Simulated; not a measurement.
# hypothetical Gd2Te2As: which magnetic order is lowest, part 2 of 2

Aim: find out whether hypothetical Gd2Te2As carries moments, and which collinear order costs least.

Plane-wave spin-polarised DFT; first run at PBE with U = 7.8 eV on Gd f; each input names its own settings.

So far: Starting point; Coarse relaxation; Relaxing the structure. The relaxed cell has a = 4.333, c = 15.660 Å (conventional setting).

In doubt: couplings from runs with rigid moments are approximate, which bears on exchange couplings and what follows from them.

### 4. Run 1 (ferro ++)

Level of this step: PBE with U = 7.8 eV on Gd f; plane-wave spin-polarised DFT, collinear, default PAW files, self-consistent single point.

A self-consistent run from these starting moments shows which magnetic state they lead to.

All moments start parallel, the simplest order.

Input file input.yaml:

```yaml
crystal:
  lattice:
    - [-2.1667132, 2.1667132, 7.82985735]
    - [2.1667132, -2.1667132, 7.82985735]
    - [2.1667132, 2.1667132, -7.82985735]
  atoms:
    - { symbol: Gd, position: [0.60207234, 0.60207234, 0.0], spin: 7.0 }
    - { symbol: Gd, position: [0.39792766, 0.39792766, 0.0], spin: 7.0 }
    - { symbol: As, position: [0.0, 0.0, 0.0] }
    - { symbol: Te, position: [0.75, 0.25, 0.5] }
    - { symbol: Te, position: [0.25, 0.75, 0.5] }
magnetization:
  spin_polarized: true
kpoints:
  mp_grid: { grid: [10, 10, 10] }
hamiltonian:
  xc: pbe
  hubbard: { sites: [{ species: Gd, l: f, u_eff: 7.8 }] }
scf:
  occupations: { method: fermi_dirac, width: 0.1 }
  lower_state_search: "off"
checkpoint:
  write: ground.run
  compress: false
  write_wavefunctions: false
  write_every: 100000
```

Command:

```bash
$ dft run input.yaml --threads 2 --pin off --max-ram 5120MiB --backend cpu --events-out ev --progress --plain --runs-dir out
```

Numbers of over 12 decimals in the logs are rounded to 6 here.

The log of the run:

```text
[...]
Crystal: 5 atoms, lattice volume = 147.034 Å³
Basis set: ecut = 420 eV, 2851 PW (Γ), FFT grids on a1+a3, a2+a3, a3
Bands: 59, of which v1, the nominal top of the filled ones, is band 42 counted from 1 (41 counted from 0)
Symmetry: 16 space group operations
[...]
k-points: 102 of 1000
[...]
Starting moments: Σ|m| = 14 μB on 2 of 5 sites
[...]
SCF iter   1: F=—  HF=-37478.898311 eV  |F-HF|=—  |Δ(HF+E_count)|=         —  Δρ=1.96e-1 (↑1.69e-1 ↓1.96e-1)  dr2=5.91e0  dr2_m=4.44e1  M=15.311 μB ∫|m|=16.162 μB  β_m=1.00  ethr=3.10e-3  ⟨swp⟩=6.2  Hψ=44499  notcnv=0
[...]
SCF iter  16: F=-37483.675912 eV  HF=-37483.675912 eV  |F-HF|=7.38e-9  |Δ(HF+E_count)|=   2.01e-8  Δρ=1.38e-6 (↑1.38e-6 ↓1.36e-6)  dr2=1.65e-8  dr2_m=1.41e-9  M=14.768 μB ∫|m|=15.313 μB  ethr=1.20e-10  ⟨swp⟩=3.0  Hψ=26563  notcnv=0
SCF 1 converged in 16 iterations: F = -37483.675912 eV  dr2 = 1.65e-8
[...]
SCF converged after 16 iterations
Magnetization: 14.7678 μB (48.8839 up, 34.1161 down)
Absolute magnetization: 15.3121 μB (∫|ρ↑−ρ↓|, with the PAW one-centre terms)
[...]
Per-site moments (μB) at R_I (Å): [(7.287843, 1.308402), (7.287843, 1.308402), (-0.153731, 1.425619), (-0.045005, 1.263981), (-0.045005, 1.263981)]
Free energy (F): -37483.675912 eV
[...]
Internal energy: -37483.621717 eV  (E = F + TS)
E sigma→0 (E₀):  -37483.648814 eV
Entropy (-TS):   -0.054195 eV (-10.839 meV/atom)
Fermi energy:    11.860984 eV
[...]
Occupation matrices written to <dir>
```

Elapsed: 71 s, on 2 threads of Arm Neoverse V2, shared host; peak memory 1.5 GiB; 2.3 min of CPU time.

Site moment by atom:

```
atom  site moment (μB)
 Gd1              7.29
 Gd2              7.29
 As3             -0.15
 Te4             -0.05
 Te5             -0.05
```

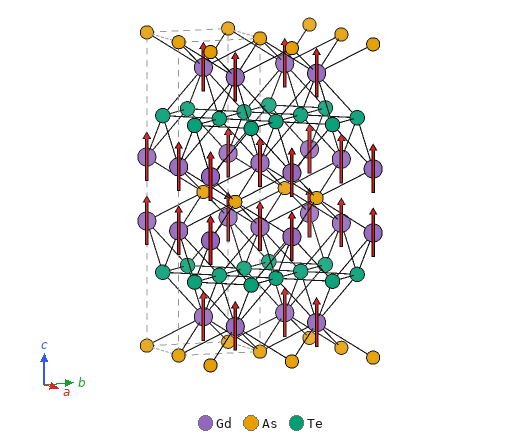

Site moment as arrows, the longest 7.29 μB. Up and down stand for the sign. Arrows give size and sign along the axis of quantisation, drawn up and down the page. 2×2×1 conventional cells are drawn. Some periodic images of atoms are drawn too.

The run ends ferromagnetic, with moments up to 7.29 μB.

### 5. Run 2 (antiferro +−)

Now an order with opposed moments, at the same cutoff and smearing.

input.yaml: that of step 4 with these lines changed.

```diff
@@ -7,3 +7,3 @@
     - { symbol: Gd, position: [0.60207234, 0.60207234, 0.0], spin: 7.0 }
-    - { symbol: Gd, position: [0.39792766, 0.39792766, 0.0], spin: 7.0 }
+    - { symbol: Gd, position: [0.39792766, 0.39792766, 0.0], spin: -7.0 }
     - { symbol: As, position: [0.0, 0.0, 0.0] }
```

The log of the run:

```text
[...]
Crystal: 5 atoms, lattice volume = 147.034 Å³
Basis set: ecut = 420 eV, 2851 PW (Γ), FFT grids on a1+a3, a2+a3, a3
Bands: 59, of which v1, the nominal top of the filled ones, is band 42 counted from 1 (41 counted from 0)
Symmetry: 8 space group operations
[...]
k-points: 102 of 1000 (time reversal used)
[...]
Starting moments: Σ|m| = 14 μB on 2 of 5 sites
Starting magnetic order: antiferromagnet; an inversion exchanges its spin sublattices: spin-degenerate at every k-point
[...]
SCF iter   1: F=—  HF=-37478.992549 eV  |F-HF|=—  |Δ(HF+E_count)|=         —  Δρ=1.83e-1 (↑1.83e-1 ↓1.83e-1)  dr2=7.20e0  dr2_m=4.43e1  M=-0.000 μB ∫|m|=16.072 μB  β_m=1.00  ethr=3.10e-3  ⟨swp⟩=6.2  Hψ=45276  notcnv=0
[...]
SCF iter  16: F=-37483.533462 eV  HF=-37483.533462 eV  |F-HF|=8.00e-10  |Δ(HF+E_count)|=   3.25e-8  Δρ=2.06e-6 (↑2.06e-6 ↓2.06e-6)  dr2=2.19e-8  dr2_m=4.01e-9  M=-0.000 μB ∫|m|=14.718 μB  ethr=1.20e-10  ⟨swp⟩=3.0  Hψ=27271  notcnv=0
SCF 1 converged in 16 iterations: F = -37483.533462 eV  dr2 = 2.19e-8
[...]
SCF converged after 16 iterations
Magnetization: -0.0000 μB (41.5000 up, 41.5000 down)
Absolute magnetization: 14.7190 μB (∫|ρ↑−ρ↓|, with the PAW one-centre terms)
[...]
Per-site moments (μB) at R_I (Å): [(7.149081, 1.308402), (-7.149083, 1.308402), (8.013263679497794e-8, 1.425619), (7.512758236690435e-9, 1.263981), (7.512757828366422e-9, 1.263981)]
Free energy (F): -37483.533462 eV
[...]
Internal energy: -37483.443714 eV  (E = F + TS)
E sigma→0 (E₀):  -37483.488588 eV
Entropy (-TS):   -0.089748 eV (-17.950 meV/atom)
Fermi energy:    11.921628 eV
[...]
Occupation matrices written to <dir>
```

Elapsed: 2.1 min, on 2 threads; peak memory 1.6 GiB.

Site moment by atom:

```
atom  site moment (μB)
 Gd1              7.15
 Gd2             -7.15
 As3              0.00
 Te4              0.00
 Te5              0.00
```

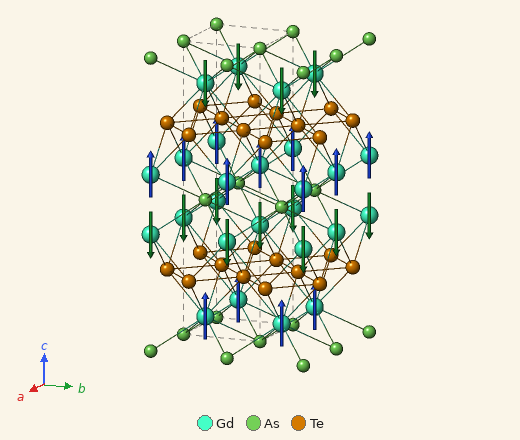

Site moment as arrows, the longest 7.15 μB. Up and down stand for the sign. Arrows give size and sign along the axis of quantisation, drawn up and down the page. The two directions have two colours. 2×2×1 conventional cells are drawn. Some periodic images of atoms are drawn too.

The run ends antiferromagnetic, with moments up to 7.15 μB, 28.5 meV an atom above the first run in free energy.

### 6. Order 3, typed as antiferro q=(0,1/2,0) +−−+

Wavevectors q are in fractions of the reciprocal vectors of the first cell as typed.

The cell is doubled to 10 atoms to hold this order.

input.yaml, the sections that differ from step 5:

```yaml
crystal:
  lattice:
    - [-2.1667132, 2.1667132, 7.82985735]
    - [4.3334264, -4.3334264, 15.6597147]
    - [2.1667132, 2.1667132, -7.82985735]
  atoms:
    - { symbol: Gd, position: [0.60207234, 0.30103617, 0.0], spin: 7.0 }
    - { symbol: Gd, position: [0.60207234, 0.80103617, 0.0], spin: -7.0 }
    - { symbol: Gd, position: [0.39792766, 0.19896383, 0.0], spin: -7.0 }
    - { symbol: Gd, position: [0.39792766, 0.69896383, 0.0], spin: 7.0 }
    - { symbol: As, position: [0.0, 0.0, 0.0] }
    - { symbol: As, position: [0.0, 0.5, 0.0] }
    - { symbol: Te, position: [0.75, 0.125, 0.5] }
    - { symbol: Te, position: [0.75, 0.625, 0.5] }
    - { symbol: Te, position: [0.25, 0.375, 0.5] }
    - { symbol: Te, position: [0.25, 0.875, 0.5] }
kpoints:
  mp_grid: { grid: [10, 5, 10] }
# magnetization, hamiltonian, scf, checkpoint: as in step 5
```

The log of the run:

```text
basis.fft_grid_basis auto: the FFT boxes are laid along the combinations [[1, 0, 1], [0, 1, 2], [0, 0, 1]] of the cell's own vectors, 4.333, 8.667 and 8.408 Å long. The dense box has 30×60×60 points. Along the cell's own vectors, as sized, it would have 60×120×60, 4.00 times as many. Of the 4 symmetry operations that the crystal satisfies within crystal.symmetry.tolerance (time reversal apart; of a slab, those that k [...]
[...]
with nothing else changed it takes a maximum of at least 5.15 GiB, with nothing to spare, and 5.66 GiB leaves up to a tenth: --max-ram 5.66GiB where that set the maximum, else more of the term that did, and with no share typed, where 5.66 GiB is over 0.88 of the host's memory or its container's limit, a share of 0.88 or more that holds the maximum too (--max-ram-frac F), where one does; The budget is ten elevenths of [...]
```

Elapsed: 8.8 s, on 2 threads; peak memory 1.8 GiB.

The run ended with an error.

The program's message: “Error: memory limit exceeded: the `scf loop` phase needs 5.14 GiB against the run's memory maximum of 5.00 GiB; largest carriers: wavefunctions 2.83 GiB, hubbard atomic tables 1.47 GiB, unmodelled-tai …”

The program's reason: memory limit exceeded: the `scf loop` phase needs 5.14 GiB against the run's memory maximum of 5.00 GiB.

### 7. Order 4, typed as antiferro q=(0,0,1/2) +−−+

A self-consistent run from these starting moments shows which magnetic state they lead to.

The cell is doubled to 10 atoms to hold this order.

input.yaml, the sections that differ from step 6:

```yaml
crystal:
  lattice:
    - [-2.1667132, 2.1667132, 7.82985735]
    - [2.1667132, -2.1667132, 7.82985735]
    - [4.3334264, 4.3334264, -15.6597147]
  atoms:
    - { symbol: Gd, position: [0.60207234, 0.60207234, 0.0], spin: 7.0 }
    - { symbol: Gd, position: [0.60207234, 0.60207234, 0.5], spin: -7.0 }
    - { symbol: Gd, position: [0.39792766, 0.39792766, 0.0], spin: -7.0 }
    - { symbol: Gd, position: [0.39792766, 0.39792766, 0.5], spin: 7.0 }
    - { symbol: As, position: [0.0, 0.0, 0.0] }
    - { symbol: As, position: [0.0, 0.0, 0.5] }
    - { symbol: Te, position: [0.75, 0.25, 0.25] }
    - { symbol: Te, position: [0.75, 0.25, 0.75] }
    - { symbol: Te, position: [0.25, 0.75, 0.25] }
    - { symbol: Te, position: [0.25, 0.75, 0.75] }
kpoints:
  mp_grid: { grid: [10, 10, 5] }
# magnetization, hamiltonian, scf, checkpoint: as in step 6
```

The log of the run:

```text
[...]
Crystal: 10 atoms, lattice volume = 294.067 Å³
Basis set: ecut = 420 eV, 5749 PW (Γ)
Bands: 117, of which v1, the nominal top of the filled ones, is band 83 counted from 1 (82 counted from 0)
Symmetry: 8 space group operations
[...]
k-points: 93 of 500
[...]
Starting moments: Σ|m| = 28 μB on 4 of 10 sites
[...]
Free energy (F): -74967.072244 eV
[...]
Internal energy: -74966.892778 eV  (E = F + TS)
E sigma→0 (E₀):  -74966.982511 eV
Entropy (-TS):   -0.179466 eV (-17.947 meV/atom)
Fermi energy:    11.914260 eV
[...]
Occupation matrices written to <dir>
[key lines of the parts left out:]
SCF converged after 16 iterations
Magnetization: 0.0000 μB (83.0000 up, 83.0000 down)
```

Wall time 2.7 min (2 threads); peak memory 4.1 GiB; 5.3 min of CPU time.

The run ends antiferromagnetic, with moments up to 7.15 μB, 28.0 meV an atom above the first run in free energy.

### 8. Ranking

Lowest of the starts tried; no proof of the ground state. Ranking, by row:

```
               typed order        final state  order kept  energy over the lowest (meV an atom)  energy (meV a magnetic atom)  largest moment (μB)  net moment (μB a cell)  atoms
                  ferro ++      ferromagnetic         yes                                     0                             0                7.288                   14.77      5
antiferro q=(0,0,1/2) +--+  antiferromagnetic         yes                                 27.96                         69.89                 7.15                       0     10
              antiferro +-  antiferromagnetic         yes                                 28.49                         71.22                7.149                       0      5
```

### 9. Against a Heisenberg model

Couplings from a run on the lowest state (rigid moments), for some of the shells:

```
 pair  distance (Å)  mean J (meV)  range within the shell (meV)
Gd–Gd          3.20          53.5                             0
Gd–Gd          4.33         0.370                             0
Gd–Gd          5.39         0.272                             0
Gd–Gd          5.55         0.143                             0
Gd–Gd          6.13        -0.783                             0
Gd–Gd          6.91         -1.17                             0
Gd–Gd          8.27       -0.0626                             0
Gd–Gd          8.41        0.0339                             0
```

With E = −Σ J e·e over ordered pairs, summed pair by pair out to 11.44 Å, the orders cost (meV a magnetic atom):

```
               typed order  self-consistent  from the couplings
                  ferro ++              0.0                 0.0
antiferro q=(0,0,1/2) +--+             69.9               102.5
              antiferro +-             71.2               101.7
```

### 10. Summary of results

```
lowest state found                : ferromagnetic (typed ferro ++)
largest site moment in that state : 7.29 μB
net moment a cell in that state   : 14.8 μB
next state                        : antiferromagnetic, 69.9 meV a magnetic atom higher
```

Of the runs that finished, the ferromagnetic state from the start «ferro ++» lies lowest, with moments up to 7.29 μB, 70 meV a magnetic atom below the next, an antiferromagnetic state. The moments on Gd change by no more than 2 % between the orders, so they keep their size. A coupling run on the lowest state with moments reads a negative rotation (-26 meV a cell at q = (0.20, -0.30, 0.30) of its cell, a point of a coarse mesh), so another order, collinear or not, may lie lower; for orders in the ranking the self-consistent energies outweigh this reading. The couplings rank the orders otherwise than the self-consistent runs; why was not tested. Not in the ranking, since the run did not finish: «antiferro q=(0,1/2,0) +−−+». Over both relaxations the volume changed by +26.6 %. The shortest Gd–Gd distance went from 3.72 to 3.20 Å.

Caveats: Only free energies at a smearing of 0.1 eV are compared; with states at the Fermi level the differences shift at zero width. Only the starts of this study were tried; further patterns, canted and longer-period orders are not in the ranking. The program's own search for lower states was off in the run that this rests on. The 4f shell is half filled, so it carries no orbital moment to first order.

[Logs and program files are shortened in this print: banners, set-up blocks, solver, clock and traceback lines can be left out without a mark of their own.]

[Logs are printed without paths, hosts, clocks, repeated set-up lines and the standing remarks that a program may print on its own settings, such as how far it seeks lower states.]

[Hosts, paths, dates, database ids (printed as entryN), source tags and the programs' standing remarks are cut or masked in the printed files.]

[Where a cell is said to come from a database of computed structures, the database is the Materials Project.]
